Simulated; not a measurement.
Phonon calculation, with input and output: Si

System: Si (P6₃/mmc, 4 atoms in the cell).
Method: DFT, PBEsol, all-electron LAPW, scalar-relativistic; harmonic phonons by finite displacements, no spin polarisation.

The structure derives from a Materials Project entry. It belongs to a series of runs on one base structure; here: volume scaled by 1.020. Figures and captions count atoms from 1; the log counts them from 0 in places.

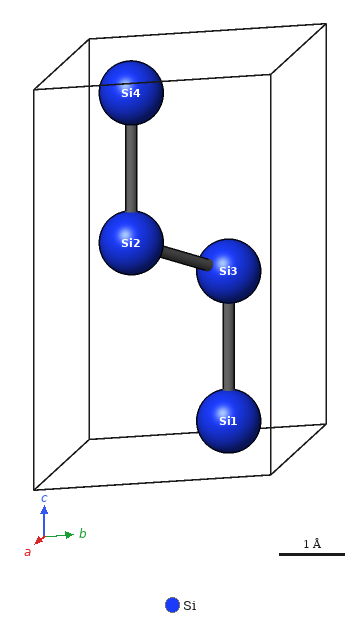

*The structure (ball-and-stick view of the cell of the calculation, seen slightly off an axis; atoms are numbered from 1 in the order of the input). An atom can appear more than once, as a periodic image.*

Near neighbours in the periodic cell (some may lie outside the picture): Si has 4 Si at 2.36 to 2.38 Å.

Input file
```yaml
crystal:
  lattice:
    - [3.85025799831, 0.0, 0.0]
    - [-1.92512899916, 3.33442123766, 0.0]
    - [0.0, 0.0, 6.36532413191]
  atoms:
    - { symbol: Si, position: [0.333333333333, 0.666666666667, 0.062939685561] }
    - { symbol: Si, position: [0.666666666667, 0.333333333333, 0.562939685561] }
    - { symbol: Si, position: [0.333333333333, 0.666666666667, 0.437060314439] }
    - { symbol: Si, position: [0.666666666667, 0.333333333333, 0.937060314439] }
kpoints:
  mp_grid: { grid: [10, 10, 6] }
scf:
  occupations: { method: fixed }
hamiltonian:
  xc: pbesol
  pseudopotentials: { kind: all_electron, lapw: { basis_error: 0.001 } }
phonons:
  supercell: [1, 1, 1]
```

Run on 1 thread of Arm Neoverse V1, 24 GiB of memory available, shared host.

Run as:
```bash
dft run input.yaml --threads 1 --pin off --max-ram 3072MiB --backend cpu --events-out ev --progress --plain --runs-dir out
```

The program's output
```
LAPW: plane waves up to 7.897 Å⁻¹, error target 1.0e-3 eV per atom; small_component_spin mean_spin; Si in spheres of 1.146 Å, 12 of its electrons in bands, Dirac shells [] (how accurate: hamiltonian.pseudopotentials.lapw.basis_error, Limitations)
Engine: dft, aarch64-unknown-linux-gnu
Pseudopotentials: kind: all_electron
Pseudopotential: Si, LAPW, valence charge 12, lapw/all_electron/scalar/gaussian/Si, Koelling and Harmon's equation, gaussian nucleus
Functional definition: PBEsol
  exchange = pbesol_x
  correlation = pbesol_c
davidson cushion auto → on  (no smearing: the cushion is to keep the highest requested band from converging to the state above it; pin scf.eigensolver.cushion to override)
Crystal: 4 atoms, lattice volume = 81.720 Å³
Basis set: ecut = 237.6229316374287 eV, 701 PW (Γ), exchange–correlation at level 2
Bands: 29, of which v1, the nominal top of the filled ones, is band 24 counted from 1 (23 counted from 0)
Symmetry: 24 space group operations
k-points: 56 of 600
Non-local potential: Si, projectors of the file, none
Initial density: superposition of atomic densities (chi_scale 0.1, normalization cell)
Initial wavefunctions: plane waves of lowest kinetic energy (no species holds an atomic orbital)
Functional: x = pbesol(κ = 0.804, μ = 0.12345679012345678), c = pbesol(β = 0.046)
iter 1 solved again at ethr=2.93e-3 eV; its pass at ethr=1.00e-1 eV (dr2=1.41e0 eV) is discarded
SCF iter   1: F=—  HF=-31512.201253 eV  |F-HF|=—  |Δ(HF+E_count)|=         —  Δρ=4.11e-2  dr2=1.41e0  ethr=2.93e-3  ⟨swp⟩=2.0  Hψ=11598  notcnv=0
preconditioner: auto → Resta (q_TF=auto, 2.497 Å⁻¹)  ε∞=5.0  [insulator: Δε(μ)=0.705 eV  Ē_g=8.266 eV  n_scr=22 (ndim 8)  ℏωp=16.4 eV  f_vac=0.000  ε∞_Penn≈5.0]
SCF iter   2: F=—  HF=-31511.968068 eV  |F-HF|=—  |Δ(HF+E_count)|=   2.33e-1  Δρ=2.47e-2  dr2=5.79e-1  ethr=2.93e-3  ⟨swp⟩=2.0  Hψ=4481  notcnv=0  defer=1
iter 3 solved again at ethr=1.65e-5 eV; its pass at ethr=1.21e-3 eV (dr2=7.90e-3 eV) is discarded
SCF iter   3: F=—  HF=-31511.800208 eV  |F-HF|=—  |Δ(HF+E_count)|=   1.68e-1  Δρ=2.69e-3  dr2=7.74e-3  ethr=1.65e-5  ⟨swp⟩=3.1  Hψ=8569  notcnv=0
SCF iter   4: F=—  HF=-31511.803349 eV  |F-HF|=—  |Δ(HF+E_count)|=         —  Δρ=5.92e-4  dr2=6.14e-4  ethr=1.61e-5  ⟨swp⟩=3.0  Hψ=4702  notcnv=0
the basis was enlarged: its passes take 400.0 KiB over the memory plan, 1 of 1 planned eigensolver slots
SCF iter   5: F=—  HF=-31511.803621 eV  |F-HF|=—  |Δ(HF+E_count)|=   2.71e-4  Δρ=2.22e-4  dr2=4.83e-5  ethr=1.28e-6  ⟨swp⟩=3.0  Hψ=5173  notcnv=0
SCF iter   6: F=—  HF=-31511.803694 eV  |F-HF|=—  |Δ(HF+E_count)|=   7.40e-5  Δρ=4.56e-5  dr2=2.18e-6  ethr=1.01e-7  ⟨swp⟩=3.9  Hψ=5257  notcnv=0  defer=1
SCF iter   7: F=—  HF=-31511.803697 eV  |F-HF|=—  |Δ(HF+E_count)|=   2.26e-6  Δρ=1.65e-5  dr2=2.64e-7  ethr=4.55e-9  ⟨swp⟩=3.9  Hψ=5262  notcnv=0
SCF iter   8: F=—  HF=-31511.803697 eV  |F-HF|=—  |Δ(HF+E_count)|=   3.55e-7  Δρ=1.81e-6  dr2=3.00e-9  ethr=5.51e-10  ⟨swp⟩=3.9  Hψ=5259  notcnv=0
SCF iter   9: F=-31511.803697 eV  HF=-31511.803697 eV  |F-HF|=1.67e-10  |Δ(HF+E_count)|=   1.47e-9  Δρ=3.30e-7  dr2=6.69e-11  ethr=6.25e-12  ⟨swp⟩=3.0  Hψ=5207  notcnv=0
SCF 1 converged in 9 iterations: F = -31511.803697 eV  dr2 = 6.69e-11
Symmetry: 2 space group operations
k-points: 172 of 600 (time reversal used)
Initial density: handed on by an earlier stage of this run
Initial wavefunctions: plane waves of lowest kinetic energy (no species holds an atomic orbital; no wavefunctions were taken with the density)
iter 1 solved again at ethr=6.71e-7 eV; its pass at ethr=1.00e-1 eV (dr2=3.22e-4 eV) is discarded
SCF iter   1: F=—  HF=-31511.803146 eV  |F-HF|=—  |Δ(HF+E_count)|=         —  Δρ=5.06e-4  dr2=3.09e-4  ethr=6.71e-7  ⟨swp⟩=4.7  Hψ=44537  notcnv=0
preconditioner: auto → Resta (q_TF=auto, 2.497 Å⁻¹)  ε∞=5.1  [insulator: Δε(μ)=0.311 eV  Ē_g=8.125 eV  n_scr=22 (ndim 8)  ℏωp=16.4 eV  f_vac=0.030  ε∞_Penn≈5.1]
SCF iter   2: F=—  HF=-31511.803074 eV  |F-HF|=—  |Δ(HF+E_count)|=   7.21e-5  Δρ=2.69e-4  dr2=6.84e-5  ethr=6.45e-7  ⟨swp⟩=3.0  Hψ=14264  notcnv=0
iter 3 solved again at ethr=3.81e-9 eV; its pass at ethr=1.43e-7 eV (dr2=1.83e-6 eV) is discarded
SCF iter   3: F=—  HF=-31511.803054 eV  |F-HF|=—  |Δ(HF+E_count)|=   1.96e-5  Δρ=4.80e-5  dr2=1.83e-6  ethr=3.81e-9  ⟨swp⟩=2.0  Hψ=26518  notcnv=0
SCF iter   4: F=—  HF=-31511.803054 eV  |F-HF|=—  |Δ(HF+E_count)|=   2.63e-7  Δρ=8.90e-6  dr2=9.60e-8  ethr=3.81e-9  ⟨swp⟩=3.0  Hψ=14463  notcnv=0
SCF iter   5: F=—  HF=-31511.803054 eV  |F-HF|=—  |Δ(HF+E_count)|=  1.64e-10  Δρ=2.58e-6  dr2=9.51e-9  ethr=2.00e-10  ⟨swp⟩=3.0  Hψ=14745  notcnv=0
SCF iter   6: F=—  HF=-31511.803054 eV  |F-HF|=—  |Δ(HF+E_count)|=   2.04e-9  Δρ=8.40e-7  dr2=1.14e-9  ethr=1.98e-11  ⟨swp⟩=3.0  Hψ=14930  notcnv=0
SCF iter   7: F=-31511.803054 eV  HF=-31511.803054 eV  |F-HF|=1.09e-11  |Δ(HF+E_count)|=  3.97e-10  Δρ=1.71e-7  dr2=3.60e-11  ethr=2.64e-12 (applied; sched 2.37e-12)  ⟨swp⟩=3.0  Hψ=15983  notcnv=0
SCF 2 converged in 7 iterations: F = -31511.803054 eV  dr2 = 3.60e-11
iter 1 solved again at ethr=6.82e-7 eV; its pass at ethr=1.00e-1 eV (dr2=3.27e-4 eV) is discarded
SCF iter   1: F=—  HF=-31511.803145 eV  |F-HF|=—  |Δ(HF+E_count)|=         —  Δρ=5.05e-4  dr2=3.07e-4  ethr=6.82e-7  ⟨swp⟩=4.7  Hψ=44516  notcnv=0
preconditioner: auto → Resta (q_TF=auto, 2.497 Å⁻¹)  ε∞=5.1  [insulator: Δε(μ)=0.317 eV  Ē_g=8.125 eV  n_scr=22 (ndim 8)  ℏωp=16.4 eV  f_vac=0.031  ε∞_Penn≈5.1]
SCF iter   2: F=—  HF=-31511.803074 eV  |F-HF|=—  |Δ(HF+E_count)|=   7.15e-5  Δρ=2.69e-4  dr2=6.83e-5  ethr=6.39e-7  ⟨swp⟩=3.0  Hψ=14269  notcnv=0
iter 3 solved again at ethr=3.72e-9 eV; its pass at ethr=1.42e-7 eV (dr2=1.79e-6 eV) is discarded
SCF iter   3: F=—  HF=-31511.803054 eV  |F-HF|=—  |Δ(HF+E_count)|=   1.96e-5  Δρ=4.74e-5  dr2=1.79e-6  ethr=3.72e-9  ⟨swp⟩=2.0  Hψ=26523  notcnv=0
SCF iter   4: F=—  HF=-31511.803054 eV  |F-HF|=—  |Δ(HF+E_count)|=   2.55e-7  Δρ=8.79e-6  dr2=9.38e-8  ethr=3.72e-9  ⟨swp⟩=3.0  Hψ=14436  notcnv=0
SCF iter   5: F=—  HF=-31511.803054 eV  |F-HF|=—  |Δ(HF+E_count)|=  1.75e-10  Δρ=2.56e-6  dr2=9.36e-9  ethr=1.95e-10  ⟨swp⟩=3.0  Hψ=14741  notcnv=0
SCF iter   6: F=—  HF=-31511.803054 eV  |F-HF|=—  |Δ(HF+E_count)|=   2.16e-9  Δρ=8.38e-7  dr2=1.13e-9  ethr=1.95e-11  ⟨swp⟩=3.0  Hψ=14935  notcnv=0
SCF iter   7: F=-31511.803054 eV  HF=-31511.803054 eV  |F-HF|=2.91e-11  |Δ(HF+E_count)|=  3.86e-10  Δρ=1.70e-7  dr2=3.58e-11  ethr=2.64e-12 (applied; sched 2.35e-12)  ⟨swp⟩=3.0  Hψ=15981  notcnv=0
SCF 3 converged in 7 iterations: F = -31511.803054 eV  dr2 = 3.58e-11
SCF converged after 9 iterations
Free energy (F): -31511.803697 eV
Harris-Foulkes:  -31511.803697 eV  (|F-HF|=1.67e-10)
Internal energy: -31511.803697 eV  (E = F + TS)
E sigma→0 (E₀):  -31511.803697 eV
Fermi energy:    7.425603 eV
--- Per-component energies (eV) ---
  E_band       = -2956.343081
  E_kinetic    = 31590.088822
  E_xc         = -2212.298455
  E_electrostatic = -60889.594065  (all electrons and nuclei)
  E_smearing   = -0.000000  (= −TS)
  E_closure    = 0.000000  (closes the sum)
  E_atoms      = -31488.843489  (free atoms, spherical and without spin; not in F)
  Σ components = -31511.803697   (vs F -31511.803697, Δ=0.00e0)
  Basis errors (estimates in eV, not in F): energy 4.7e-4 per atom: plane waves 4.3e-4 (2.6e-4 summed), levels above the bands 0.0e0, relativity 8.6e-9, radial functions 4.1e-5, core shells 9.3e-14; eigenvalues (radial functions only) 3.6e-7; not estimated: angular momenta, meshes, grids; target (lapw.basis_error) 1.0e-3; muffin-tin radii Si 1.146 Å
--- Forces (eV/Å), atoms counted from 1 ---
  atom   1  Si    -0.00000000     0.00000000    -0.00005644
  atom   2  Si     0.00000000    -0.00000000    -0.00005644
  atom   3  Si    -0.00000000     0.00000000     0.00005644
  atom   4  Si     0.00000000    -0.00000000     0.00005644
  max |Σ_I F_I| component: 2.31e-18 eV/Å
--- Band table (eV; the first three rows and the last of 56) ---
  k-point 0: bands = ["-126.2586", "-126.2570", "-126.2531", "-126.2515", "-82.5402", "-82.5384", "-82.5376", "-82.5376", "-82.5365", "-82.5365", "-82.5272", "-82.5253", "-82.5205", "-82.5205", "-82.5195", "-82.5195", "-4.6850", "-2.4267", "0.2497", "5.9234", "5.9234", "7.0865", "7.4256", "7.4256", "8.3428", "9.3924", "9.3924", "9.6884", "10.7346"]
  k-point 1: bands = ["-126.2585", "-126.2571", "-126.2530", "-126.2516", "-82.5401", "-82.5385", "-82.5375", "-82.5375", "-82.5366", "-82.5366", "-82.5270", "-82.5254", "-82.5204", "-82.5204", "-82.5195", "-82.5195", "-4.5962", "-2.7456", "0.7360", "5.9923", "5.9923", "6.2178", "7.2601", "7.2601", "8.4334", "9.5416", "9.5416", "10.0156", "11.0464"]
  k-point 2: bands = ["-126.2583", "-126.2575", "-126.2526", "-126.2518", "-82.5398", "-82.5389", "-82.5373", "-82.5373", "-82.5368", "-82.5368", "-82.5267", "-82.5257", "-82.5202", "-82.5202", "-82.5197", "-82.5197", "-4.3326", "-3.3446", "1.8325", "4.7166", "6.1937", "6.1937", "6.8954", "6.8954", "8.7000", "9.6412", "9.8981", "9.8981", "10.8762"]
  k-point 55: bands = ["-126.2559", "-126.2559", "-126.2541", "-126.2541", "-82.5413", "-82.5413", "-82.5388", "-82.5388", "-82.5332", "-82.5332", "-82.5260", "-82.5260", "-82.5221", "-82.5221", "-82.5182", "-82.5182", "-1.4112", "-1.4112", "0.1689", "0.1689", "3.0764", "3.0764", "5.4085", "5.4085", "8.9305", "8.9305", "11.0479", "11.0479", "12.7569"]
--- Phonons: 2 displaced members + reference (amplitude 0.01 Å, Σ member SCF iterations 14) ---
  symmetry images taken by strict's conditions (phonons.symmetry_images: auto; settled by no image being taken that strict refuses)
  ASR residual: 2.467e-5 → 0.000e0 eV/Å²; symmetrization residual: 1.421e-14 eV/Å²
  largest component of a force at the reference: 5.6e-5 eV/Å
  ASR residual per site (eV/Å²): 2.47e-5 2.47e-5 2.47e-5 2.47e-5
  Γ frequencies (cm⁻¹): 0.00 0.00 0.00 99.02 99.02 365.66 397.53 476.34 476.34 493.12 493.30 493.30
  density of states and harmonic sums: on the 18×18×10 q-mesh, interpolated from the force constants of a 1×1×1 supercell (no non-analytic term)
  largest difference from the sums on the solved wave vectors: F 2.31e-1 eV, S 4.90e-4 and C_V 2.58e-4 eV/K
  zero-point energy: 0.249582 eV/cell   skipped modes (ω ≤ 0): 3   left out of the sums: 7.72e-5 of the cell's modes: C_V's classical limit lies that fraction below 3 k_B per atom; for a crystal, a wire or a layer, F and S can be off by more, and a phonons.interpolated_qmesh denser along its periods is the remedy for the sampling
```

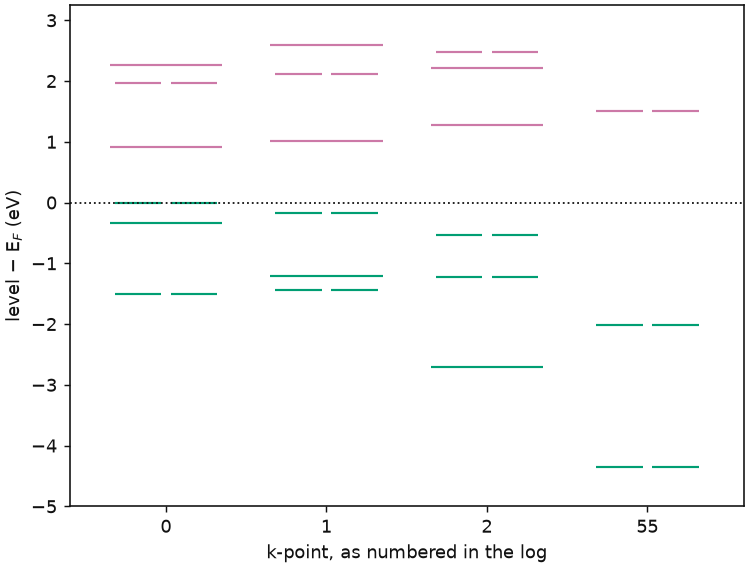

*Kohn–Sham levels near the Fermi level (dotted) at the few k-points that the log prints; levels within 0.02 eV of each other stand side by side.*

Among these points the highest filled and lowest empty levels are 0.92 eV apart; the gap on the full mesh, 0.34 eV, has an edge at a point that isn't printed.

Summary

```tsv
quantity	value
outcome	converged
space group (tolerance 0.01 Å)	P6₃/mmc (194)
electrons in bands (core shells apart)	48
free energy	−31511.8037 eV
Fermi energy	7.426 eV
gap on the k-point mesh	0.34 eV
largest force (length of the vector)	under 0.001 eV/Å
wall time	5.1 min
peak memory	0.64 GiB
```
